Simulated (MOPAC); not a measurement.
# C2H5N (N-methylmethanimine) at PM7-HH

What is the adiabatic ionisation energy of C2H5N (N-methylmethanimine) at PM7-HH? 

The results are computed with MOPAC 23.2.5.

7 further runs of the same task are left out: 1 that didn't finish, 6 set aside as unsound or not needed.

**The experiment to reproduce.**

NIST CCCBDB quotes, for the gas: dipole moment 1.53 D.

How close the calculation comes is told below.

## (1) Starting point

C2H5N has 8 atoms, charge 0, and is taken as a singlet. As SMILES, `C=NC`. All atoms were displaced at random from a relaxed shape. The run starts from this shape.

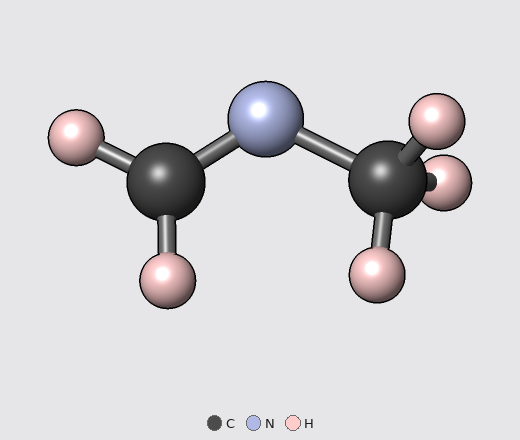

The structure, seen from a chosen angle (carbon dark grey, nitrogen light blue, hydrogen pink).

## (2) A geometry optimisation at PM7-HH

Contents of calc.mop:

```
PM7-HH CYCLES=300 SINGLET DISP GRADIENTS GNORM=0.05 BONDS THREADS=1 AUX(PRECISION=6)
optimise of C2H5N

C     -0.717555 +1     0.754129 +1    -0.785529 +1
N      0.441262 +1     0.327359 +1    -0.551549 +1
C      0.627716 +1    -0.585400 +1     0.577301 +1
H     -1.587266 +1     0.471818 +1    -0.164926 +1
H     -0.854623 +1     1.403982 +1    -1.638908 +1
H     -0.286470 +1    -0.766600 +1     1.119087 +1
H      1.021576 +1    -1.527760 +1     0.207865 +1
H      1.359912 +1    -0.134048 +1     1.244360 +1
```

On the command line:

```bash
mopac calc.mop
```

calc.out:

```text
MOPAC v23.2.5
PM7-HH CALCULATION RESULTS
[...]
 *  GNORM      - EXIT WHEN GRADIENT NORM DROPS BELOW 0.050
[...]
           Empirical Formula: C2 H5 N  =     8 atoms
      MOLECULAR POINT GROUP   :   Cs
[...]
 CYCLE:     1 TIME:   0.000 TIME LEFT:  2.00D  GRAD.:    84.735 HEAT:  25.76776
[...]
 CYCLE:    38 TIME:   0.000 TIME LEFT:  2.00D  GRAD.:     0.042 HEAT:  22.50767
[...]
     SCF FIELD WAS ACHIEVED
[...]
                              SUM =         22.50766 KCAL/MOL = FINAL HEAT OF FORMATION
          TOTAL ENERGY            =       -498.70499 EV
          ELECTRONIC ENERGY       =      -1426.30795 EV
          CORE-CORE REPULSION     =        927.60296 EV
          COSMO AREA              =         87.70 SQUARE ANGSTROMS
          COSMO VOLUME            =         69.58 CUBIC ANGSTROMS
          GRADIENT NORM           =          0.04227          =       0.01494 PER ATOM
          IONIZATION POTENTIAL    =         10.038146 EV
          HOMO LUMO ENERGIES (EV) =        -10.038  0.879
          NO. OF FILLED LEVELS    =          9
          MOLECULAR WEIGHT        =         43.0682         POINT GROUP:  Cs
[...]
                             CARTESIAN COORDINATES
   1    C       -0.738379365     0.766249107    -0.795897677
   2    N        0.423264370     0.299875360    -0.534930741
   3    C        0.643392229    -0.592287748     0.589362198
   4    H       -1.667564423     0.573556714    -0.248447898
   5    H       -0.825399114     1.436642397    -1.665453205
   6    H       -0.265608498    -0.837729051     1.187997838
   7    H        1.087643740    -1.537441558     0.174943511
   8    H        1.408921655    -0.103243958     1.250644550
           Empirical Formula: C2 H5 N  =     8 atoms
      MOLECULAR POINT GROUP   :   Cs
[...]
              NET ATOMIC CHARGES AND DIPOLE CONTRIBUTIONS
  ATOM NO.   TYPE          CHARGE      No. of ELECS.   s-Pop       p-Pop
    1          C          -0.112948        4.1129     1.11204     3.00091
    2          N          -0.325623        5.3256     1.74153     3.58409
    3          C          -0.304316        4.3043     1.07115     3.23317
    4          H           0.124593        0.8754     0.87541
    5          H           0.161426        0.8386     0.83857
    6          H           0.127103        0.8729     0.87290
    7          H           0.164922        0.8351     0.83508
    8          H           0.164843        0.8352     0.83516
 DIPOLE           X         Y         Z       TOTAL
 POINT-CHG.    -1.025    -0.373     0.821     1.365
 HYBRID        -0.576    -0.188     0.432     0.744
 SUM           -1.601    -0.561     1.253     2.109
[...]
 * JOB ENDED NORMALLY *
[...]
```

Run time: 0.16 s. Hardware: 1 thread of AMD EPYC 7R43 (Zen 3), shared host.

Steps, from the record of the run:

```tsv
step	energy from the first frame kept (eV)	largest force (eV/Å)
0	0.0000	2.3375
2	-0.0961	0.6227
4	-0.1186	0.4223
6	-0.1265	0.4158
8	-0.1353	0.1738
10	-0.1400	0.0940
12	-0.1412	0.0286
14	-0.1413	0.0086
16	-0.1413	0.0075
18	-0.1413	0.0026
20	-0.1413	0.0019
22	-0.1413	0.0033
24	-0.1413	0.0059
26	-0.1414	0.0045
28	-0.1414	0.0041
30	-0.1411	0.0335
32	-0.1414	0.0046
34	-0.1414	0.0028
36	-0.1414	0.0016
37	-0.1414	0.0012
```

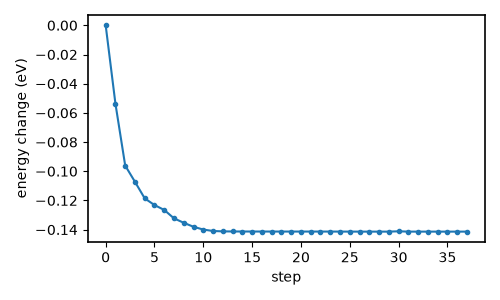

Energy along the run.

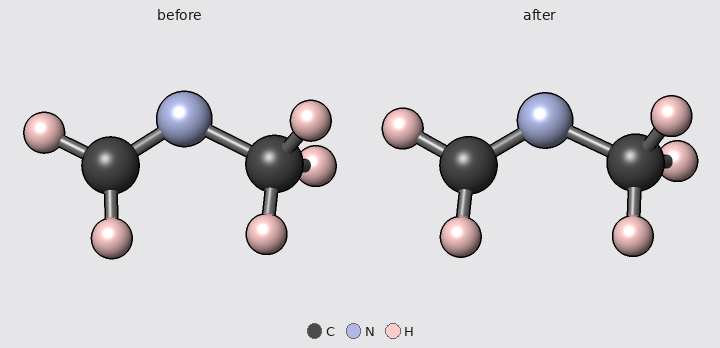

Before and after, at one scale.

After the run. Bond lengths: C1–N2 1.279 Å, N2–C3 1.452 Å, C1–H4 1.096 Å, C1–H5 1.101 Å, C3–H6 1.116 Å, C3–H7 1.124 Å, C3–H8 1.124 Å. Angles: C1–N2–C3 121.3°, N2–C1–H4 127.2°, N2–C1–H5 117.1°, N2–C3–H6 115.3°, N2–C3–H7 106.9°, N2–C3–H8 107.0°, H4–C1–H5 115.8°, H6–C3–H7 109.6°, H6–C3–H8 109.6°, H7–C3–H8 108.3°.

## (3) The doublet cation: a structure relaxation at PM7-HH

Contents of calc.mop:

```
gnorm=0.05 charge=1 uhf cycles=300 disp pm7-hh threads=1 aux(precision=6)
C2H5N

C     -0.738379 1     0.766249 1    -0.795898 1
N      0.423264 1     0.299875 1    -0.534931 1
C      0.643392 1    -0.592288 1     0.589362 1
H     -1.667564 1     0.573557 1    -0.248448 1
H     -0.825399 1     1.436642 1    -1.665453 1
H     -0.265608 1    -0.837729 1     1.187998 1
H      1.087644 1    -1.537442 1     0.174944 1
H      1.408922 1    -0.103244 1     1.250645 1
```

On the command line:

```bash
mopac calc.mop
```

calc.out (excerpt; [...] marks lines left out):

```text
MOPAC v23.2.5
PM7-HH CALCULATION RESULTS
[...]
 *  GNORM      - EXIT WHEN GRADIENT NORM DROPS BELOW 0.050
[...]
           Empirical Formula: C2 H5 N  =     8 atoms
      MOLECULAR POINT GROUP   :   Cs
[...]
 CYCLE:     1 TIME:   0.008 TIME LEFT:  2.00D  GRAD.:   175.536 HEAT:  244.1642
[...]
 CYCLE:    61 TIME:   0.000 TIME LEFT:  2.00D  GRAD.:     0.048 HEAT:  220.3631
[...]
     SCF FIELD WAS ACHIEVED
[...]
                              SUM =        220.36309 KCAL/MOL = FINAL HEAT OF FORMATION
          TOTAL ENERGY            =       -490.09080 EV
          ELECTRONIC ENERGY       =      -1408.49587 EV
          CORE-CORE REPULSION     =        918.40507 EV
          COSMO AREA              =         88.96 SQUARE ANGSTROMS
          COSMO VOLUME            =         68.43 CUBIC ANGSTROMS
          GRADIENT NORM           =          0.04753          =       0.01680 PER ATOM
          IONIZATION POTENTIAL    =         16.656065 EV
          ALPHA SOMO LUMO (EV)    =        -16.656 -6.040
          BETA  SOMO LUMO (EV)    =        -17.915 -6.966
          NO. OF ALPHA ELECTRONS  =          9
          NO. OF BETA  ELECTRONS  =          8
          MOLECULAR WEIGHT        =         43.0682         POINT GROUP:  Cs
[...]
                             CARTESIAN COORDINATES
[...]
              NET ATOMIC CHARGES AND DIPOLE CONTRIBUTIONS
  ATOM NO.   TYPE          CHARGE      No. of ELECS.   s-Pop       p-Pop
    1          C           0.020870        3.9791     1.12930     2.84983
    2          N          -0.012651        5.0127     1.53593     3.47672
    3          C          -0.249287        4.2493     1.07873     3.17056
    4          H           0.263356        0.7366     0.73664
    5          H           0.259470        0.7405     0.74053
    6          H           0.248566        0.7514     0.75143
    7          H           0.234451        0.7655     0.76555
    8          H           0.235224        0.7648     0.76478
 DIPOLE           X         Y         Z       TOTAL
 POINT-CHG.    -0.155     0.424    -0.488     0.665
 HYBRID        -0.012    -0.009     0.018     0.023
 SUM           -0.167     0.415    -0.471     0.649
[...]
                    (S**2)  =    0.791618
[...]
 * JOB ENDED NORMALLY *
[...]
```

It took 0.26 s on 1 thread of AMD EPYC 7R43 (Zen 3), shared host.

Steps, from the record of the run:

```tsv
step	energy from the first frame kept (eV)	largest force (eV/Å)
0	0.0000	5.7856
3	-0.4955	4.2189
6	-0.7509	0.6687
9	-0.9084	0.9249
12	-1.0066	0.5007
15	-1.0251	0.1139
18	-1.0279	0.0696
21	-1.0286	0.0166
24	-1.0287	0.0432
27	-1.0288	0.0297
30	-1.0288	0.0187
33	-1.0289	0.0129
36	-1.0308	0.0694
39	-1.0318	0.0299
42	-1.0320	0.0153
45	-1.0321	0.0025
48	-1.0321	0.0020
51	-1.0321	0.0028
54	-1.0321	0.0062
57	-1.0321	0.0040
60	-1.0321	0.0011
```

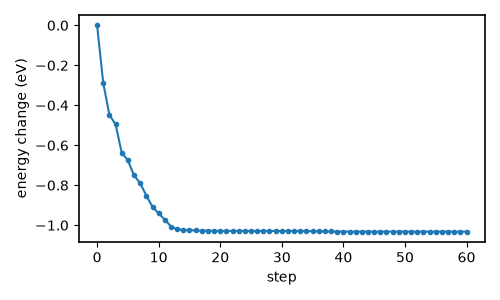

Energy along the run.

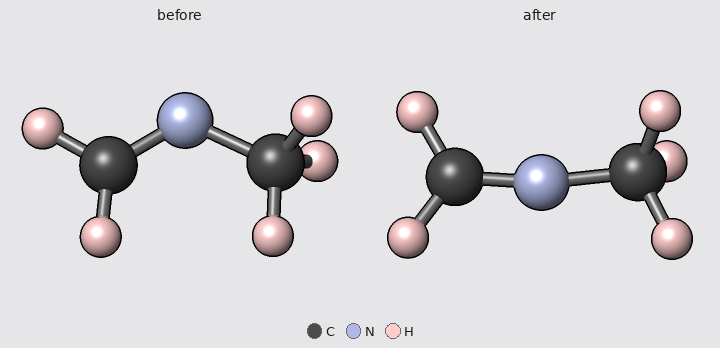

Before and after, at one scale.

After the run. Bond lengths: C1–N2 1.239 Å, N2–C3 1.380 Å, C1–H4 1.128 Å, C1–H5 1.127 Å, C3–H6 1.150 Å, C3–H7 1.141 Å, C3–H8 1.141 Å. Angles: C1–N2–C3 169.5°, N2–C1–H4 121.5°, N2–C1–H5 123.3°, N2–C3–H6 109.5°, N2–C3–H7 111.3°, N2–C3–H8 111.3°, H4–C1–H5 115.2°, H6–C3–H7 107.5°, H6–C3–H8 107.3°, H7–C3–H8 109.8°.

## (4) Summary of results

At PM7-HH:

| quantity | value |
| --- | --- |
| run 1, PM7-HH: total energy at the end | -18.32707 Eh |
| run 1, PM7-HH: dipole moment | 2.11 D |
| run 1, PM7-HH: HOMO energy | -10.04 eV |
| run 1, PM7-HH: LUMO energy | 0.88 eV |
| run 1, PM7-HH: HOMO–LUMO gap | 10.92 eV |
| run 1, PM7-HH: dispersion energy | -0.57 kJ/mol |
| run 1, PM7-HH: heat of formation | 22.5 kcal/mol |
| doublet cation: total energy at the end | -18.01050 Eh |
| doublet cation: HOMO energy (over α and β) | -16.66 eV |
| doublet cation: LUMO energy (over α and β) | -6.97 eV |
| doublet cation: dispersion energy | -0.72 kJ/mol |
| doublet cation: heat of formation | 220.4 kcal/mol |
| doublet cation: ⟨S²⟩ | 0.792 |
| adiabatic ionisation energy (to the doublet cation, no zero-point term) | 8.580 eV |

What this shows: The adiabatic ionisation energy (to the doublet cation, no zero-point term) is 8.58 eV (828 kJ/mol). The optimisation (run 1, PM7-HH) took 37 steps and changed the energy by -0.141 eV. Experiment gives 1.53 D for the dipole moment (NIST CCCBDB), so the computed value is 0.58 D (38 %) too high. The optimisation (doublet cation) took 60 steps and changed the energy by -1.032 eV.
